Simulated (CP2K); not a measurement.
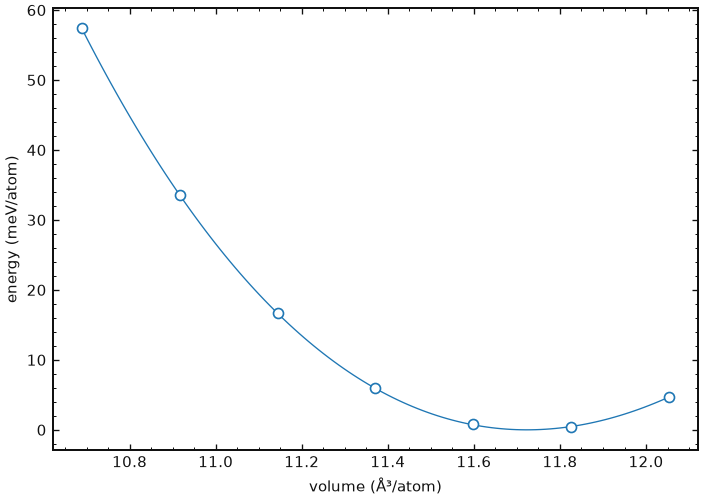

Plotted: energy against volume for SnO₂, space group Fm-3m (No. 225).

The given structure:
```xyz
3
Lattice="3.6404 0.0000 0.0000 1.8202 3.1527 0.0000 1.8202 1.0509 2.9724" Properties=species:S:1:pos:R:3 pbc="T T T"
Sn    0.0000    0.0000    0.0000
O     5.4606    3.1527    2.2293
O     1.8202    1.0509    0.7431
```

How it was computed, with CP2K 2026.2: DFT in Gaussian orbitals with a plane-wave density, no spin polarisation; energies at scaled volumes of the given cell, shape and fractions fixed, counted from the fit's minimum, third-order Birch-Murnaghan fit. Level: PBE.

k mesh 9×9×9; occupations Fermi–Dirac; smearing width 0.05 eV; potentials GTH PBE with UZH TZVP basis; density cutoff 8163 eV; program settings ngrids 5, basis sets Sn TZVP-MOLOPT-PBE-GTH-q4, basis sets O TZVP-MOLOPT-PBE-GTH-q6, cutoff ry 600 Ry, rel cutoff ry 60 Ry.

From this curve and the settings, what does the calculation give for the pressure at the same points?

The pressure falls from 19.36 GPa at volume 10.69 Å³/atom to −4.49 GPa at 12.05 Å³/atom, and changes sign near 11.72 Å³/atom.

```tsv
volume (Å³/atom)	pressure (GPa)
10.69	19.36
10.92	14.27
11.14	9.67
11.37	5.52
11.60	1.80
11.83	-1.51
12.05	-4.49
```

Cost: the PBE equation of state behind this (3 atoms in its input) took 4 min of wall time on one thread of Arm Neoverse V1. The host was shared with other jobs, which can slow a run.
